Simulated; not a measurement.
**Geometry relaxation of CH$_{5}$ClGe**

System: CH$_{5}$ClGe.
Method: RKS PBE0-D4/def2-TZVP.

Figures and captions count atoms from 1; the log counts them from 0 in places.

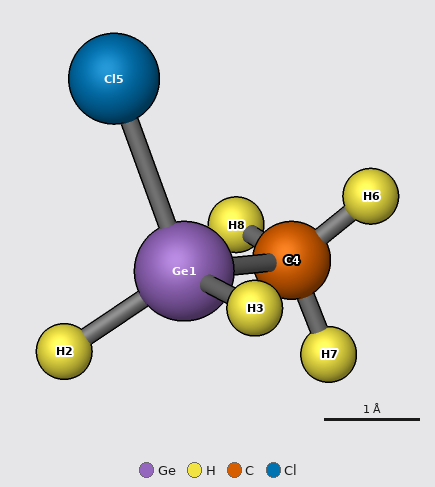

*The input geometry (ball-and-stick view, seen at a tilt; atoms are numbered from 1 in the order of the input). Sticks mark near contacts.*

Bond lengths as drawn: Cl–Ge 2.19 Å, C–Ge 1.93 Å, C–H 1.09 Å and Ge–H 1.53 Å.

Input:
```yaml
crystal:
  periodic: [false, false, false]
  atoms:
    - {symbol: Ge, position_ang: [-1.013042, 0.490003, -0.173842]}
    - {symbol: H, position_ang: [-1.010223, 0.782404, -1.678660]}
    - {symbol: H, position_ang: [-2.396729, 0.728061, 0.444629]}
    - {symbol: C, position_ang: [-0.210821, -1.203791, 0.303639]}
    - {symbol: Cl, position_ang: [0.241621, 2.060595, 0.705654]}
    - {symbol: H, position_ang: [-0.180634, -1.307266, 1.388126]}
    - {symbol: H, position_ang: [-0.802593, -2.019367, -0.116440]}
    - {symbol: H, position_ang: [0.802747, -1.248142, -0.094376]}
basis:
  gaussian: {orbitals: def2-TZVP}
hamiltonian: {xc: pbe0, dispersion: d4}
relax: {f_tol: 0.005, max_steps: 200}
```

Hardware: 8 threads of Intel Xeon, 31 GiB of memory available, shared host.

Launch command:
```bash
dft run in.yaml --threads 8 --pin off --events-out ev --progress --plain --max-ram 19148MiB
```

What the program printed:
```
Functional definition: PBE0
  name "PBE0"
  cite "Adamo & Barone, J. Chem. Phys. 110, 6158 (1999) doi:10.1063/1.478522"
  cite "Perdew, Burke & Ernzerhof, Phys. Rev. Lett. 77, 3865 (1996) doi:10.1103/PhysRevLett.77.3865"
  parent pbe
  parameter a = 0.25
  parameter kappa = 0.804
  parameter beta = 0.06672455060314922
  exchange = (1 - a)*pbe_x(kappa = kappa, mu = beta*pi^2/3) + a*exact_x
  correlation = pbe_c(beta = beta)
1069 factors; their error is unknown
mean field evaluation 1: about -70143.4833 eV, gradient 5.0e1 eV
mean field evaluation 2: about -70141.1151 eV, gradient 5.7e1 eV
mean field evaluation 4: about -70148.6264 eV, gradient 1.6e0 eV
mean field evaluation 8: about -70148.6285 eV, gradient 6.6e-2 eV
mean field evaluation 16: about -70148.9304 eV, gradient 4.4e-5 eV
mean field -70148.93036991 eV, -2577.9256424413 hartree, gradient 4.4e-5 eV, S^2 0.000000; 0 other end points of the search recorded, 0 dependent functions left out
the calculation of the forces begins
reference -70148.93039914 eV, -2577.9256435155 hartree; 30, 30 occupied and 116, 116 virtual orbitals, 1069 factors
relax step   1: F+E_penalty+E_count = -70149.05338420 eV  Δ(F+E_penalty+E_count) = +0.000e0 eV  max|allowed force component| = 5.116e-1 eV/Å  Δτ_max = 0.0000 Å  (27 SCF iters, accepted)
these checks for a lower state are left out or cut short: starts, cluster_reference, orbital_swaps, neighbouring_geometries, increment
1069 factors; their error is unknown
mean field -70148.93953566 eV, -2577.9259792767 hartree, gradient 2.6e-5 eV, S^2 0.000000; 0 other end points of the search recorded, 0 dependent functions left out
the calculation of the forces begins
reference -70148.93956492 eV, -2577.9259803518 hartree; 30, 30 occupied and 116, 116 virtual orbitals, 1069 factors
relax step   2: F+E_penalty+E_count = -70149.06266357 eV  Δ(F+E_penalty+E_count) = -9.279e-3 eV  max|allowed force component| = 1.103e-1 eV/Å  Δτ_max = 0.0305 Å  (28 SCF iters, accepted)
these checks for a lower state are left out or cut short: starts, cluster_reference, orbital_swaps, neighbouring_geometries, increment
1069 factors; their error is unknown
mean field -70148.94033923 eV, -2577.9260088071 hartree, gradient 2.6e-5 eV, S^2 0.000000; 0 other end points of the search recorded, 0 dependent functions left out
the calculation of the forces begins
reference -70148.94036845 eV, -2577.9260098810 hartree; 30, 30 occupied and 116, 116 virtual orbitals, 1069 factors
relax step   3: F+E_penalty+E_count = -70149.06365089 eV  Δ(F+E_penalty+E_count) = -9.873e-4 eV  max|allowed force component| = 7.262e-2 eV/Å  Δτ_max = 0.0181 Å  (28 SCF iters, accepted)
these checks for a lower state are left out or cut short: starts, cluster_reference, orbital_swaps, neighbouring_geometries, increment
1069 factors; their error is unknown
mean field evaluation 32: about -70148.6389 eV, gradient 3.6e-1 eV
mean field -70148.94079689 eV, -2577.9260256259 hartree, gradient 2.6e-5 eV, S^2 0.000000; 0 other end points of the search recorded, 0 dependent functions left out
the calculation of the forces begins
reference -70148.94082613 eV, -2577.9260267003 hartree; 30, 30 occupied and 116, 116 virtual orbitals, 1069 factors
relax step   4: F+E_penalty+E_count = -70149.06399414 eV  Δ(F+E_penalty+E_count) = -3.433e-4 eV  max|allowed force component| = 2.519e-3 eV/Å  Δτ_max = 0.0069 Å  (29 SCF iters, accepted)
```

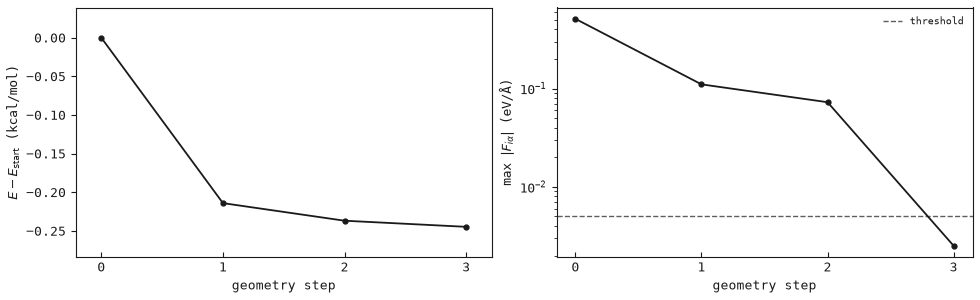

*Progress of the relaxation, step by step (the first geometry is step 0 here and step 1 in the log).*

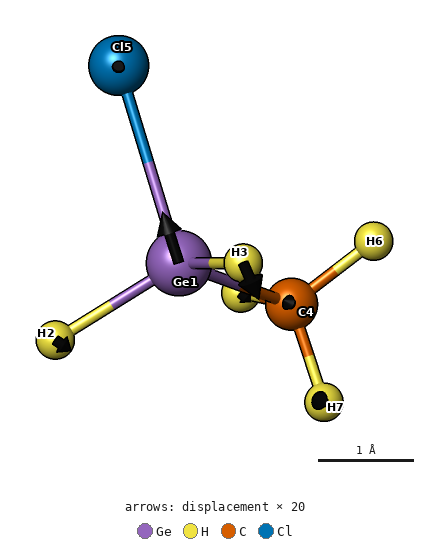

*The starting structure with the displacements as black arrows, magnified 20 times (ball-and-stick view, seen at a tilt). The two geometries are laid on each other by the best rigid fit.*

Over 3 geometry steps the energy falls by 0.24 kcal/mol. Largest force component: 0.51 eV/Å at the start, 0.0025 eV/Å at the end. Ge1 moves most after the best rigid fit: 0.029 Å. Largest moves by element: Ge 0.029 Å, H 0.022 Å, C 0.007 Å, Cl 0.005 Å. Distances before and after: Ge1–Cl5 2.194 → 2.165 Å, Ge1–C4 1.934 → 1.940 Å. Among the angles that change: H3–Ge1–Cl5 104.1° → 106.2°. (Atoms are counted from 1 in the order of the input.)

```
1069 factors; their error is unknown
mean field -70148.94079689 eV, -2577.9260256259 hartree, gradient 2.9e-5 eV, S^2 0.000000; 1 other end points of the search recorded, 0 dependent functions left out
the calculation of the forces begins
reference -70148.94082613 eV, -2577.9260267003 hartree; 30, 30 occupied and 116, 116 virtual orbitals, 1069 factors
Total energy: -70149.06402338 eV, -2577.9305541157 hartree
Atom 0 at    -1.000984     0.513448    -0.162209 Å, force    -0.002159     0.002131    -0.001421 eV/Å
Atom 1 at    -1.012947     0.772215    -1.676232 Å, force     0.000527    -0.000406     0.000278 eV/Å
Atom 2 at    -2.401748     0.707596     0.437391 Å, force     0.000613    -0.000947     0.000408 eV/Å
Atom 3 at    -0.213173    -1.197030     0.302270 Å, force    -0.000248    -0.002519     0.000218 eV/Å
Atom 4 at     0.244840     2.057343     0.703539 Å, force    -0.000485     0.001983     0.000094 eV/Å
Atom 5 at    -0.178578    -1.305613     1.386245 Å, force     0.001127    -0.000248     0.001952 eV/Å
Atom 6 at    -0.807743    -2.010117    -0.118629 Å, force    -0.001552     0.002286    -0.001428 eV/Å
Atom 7 at     0.800658    -1.255346    -0.093645 Å, force     0.002177    -0.002281    -0.000102 eV/Å
Dipole moment:    -0.179900    -0.461238    -0.132297 e Å
```

Trajectory as extended XYZ (Å, eV, eV/Å), 4 frames, from step=1 to step=4:
```
8
Properties=species:S:1:pos:R:3:forces:R:3 step=1 energy=-70149.05338
Ge   -1.0130    0.4900   -0.1738    0.2502   0.5116   0.2496
H    -1.0102    0.7824   -1.6787   -0.0238  -0.0599  -0.0466
H    -2.3967    0.7281    0.4446   -0.0450  -0.0802  -0.0309
C    -0.2108   -1.2038    0.3036   -0.0555  -0.0457  -0.0330
Cl    0.2416    2.0606    0.7057   -0.1773  -0.2707  -0.1464
H    -0.1806   -1.3073    1.3881    0.0160   0.0105  -0.0074
H    -0.8026   -2.0194   -0.1164    0.0369  -0.0342   0.0004
H     0.8027   -1.2481   -0.0944   -0.0014  -0.0313   0.0143
8
Properties=species:S:1:pos:R:3:forces:R:3 step=2 energy=-70149.06266
Ge   -1.0010    0.5136   -0.1603    0.0424   0.0888   0.0213
H    -1.0155    0.7664   -1.6746    0.0121   0.0252  -0.0090
H    -2.4054    0.7011    0.4333    0.0156   0.0252   0.0191
C    -0.2147   -1.1958    0.3010    0.0129  -0.0139   0.0188
Cl    0.2566    2.0602    0.7082   -0.1073  -0.1103  -0.0640
H    -0.1815   -1.3016    1.3850    0.0170  -0.0162   0.0108
H    -0.8071   -2.0112   -0.1187   -0.0036   0.0165  -0.0052
H     0.7990   -1.2501   -0.0953    0.0110  -0.0154   0.0083
8
Properties=species:S:1:pos:R:3:forces:R:3 step=3 energy=-70149.06365
Ge   -1.0020    0.5129   -0.1627   -0.0340  -0.0359  -0.0240
H    -1.0119    0.7743   -1.6764   -0.0073  -0.0103   0.0004
H    -2.4018    0.7095    0.4386   -0.0012  -0.0096  -0.0067
C    -0.2125   -1.1963    0.3029   -0.0148  -0.0162  -0.0100
Cl    0.2424    2.0513    0.7012    0.0530   0.0726   0.0384
H    -0.1781   -1.3056    1.3867   -0.0010   0.0037   0.0030
H    -0.8072   -2.0090   -0.1185    0.0028  -0.0054   0.0011
H     0.8013   -1.2547   -0.0930    0.0025   0.0010  -0.0022
8
Properties=species:S:1:pos:R:3:forces:R:3 step=4 energy=-70149.06399
Ge   -1.0010    0.5134   -0.1622   -0.0022   0.0021  -0.0014
H    -1.0129    0.7722   -1.6762    0.0005  -0.0004   0.0003
H    -2.4017    0.7076    0.4374    0.0006  -0.0009   0.0004
C    -0.2132   -1.1970    0.3023   -0.0002  -0.0025   0.0002
Cl    0.2448    2.0573    0.7035   -0.0005   0.0020   0.0001
H    -0.1786   -1.3056    1.3862    0.0011  -0.0002   0.0020
H    -0.8077   -2.0101   -0.1186   -0.0016   0.0023  -0.0014
H     0.8007   -1.2553   -0.0936    0.0022  -0.0023  -0.0001
```

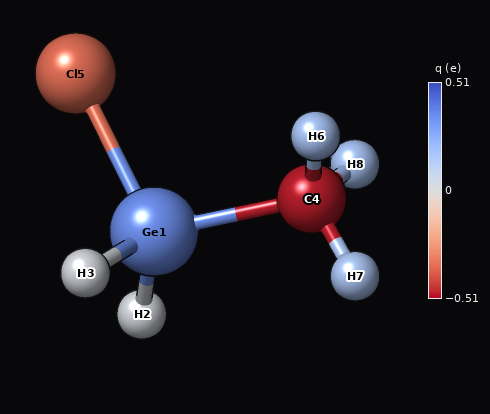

*Mulliken charges, as the colour of each atom (ball-and-stick view, seen at an oblique angle; atoms are numbered from 1 in the order of the input; Mulliken charges depend strongly on the basis).*

By element: Ge +0.33, H +0.02 to +0.16, C −0.48 and Cl −0.34 e.

Key numbers:

| quantity | value |
| --- | --- |
| outcome | converged |
| total energy | −70149.0640 eV |
| mean-field energy | −70148.9408 eV |
| dispersion energy | −0.1232 eV |
| SCF solution under orbital rotations | stable |
| largest force (length of the vector) at the end | 0.003 eV/Å |
| dipole moment | 2.46 D |
| wall time | 2.6 s (CPU time 16 s) |
| peak memory | 0.52 GiB |
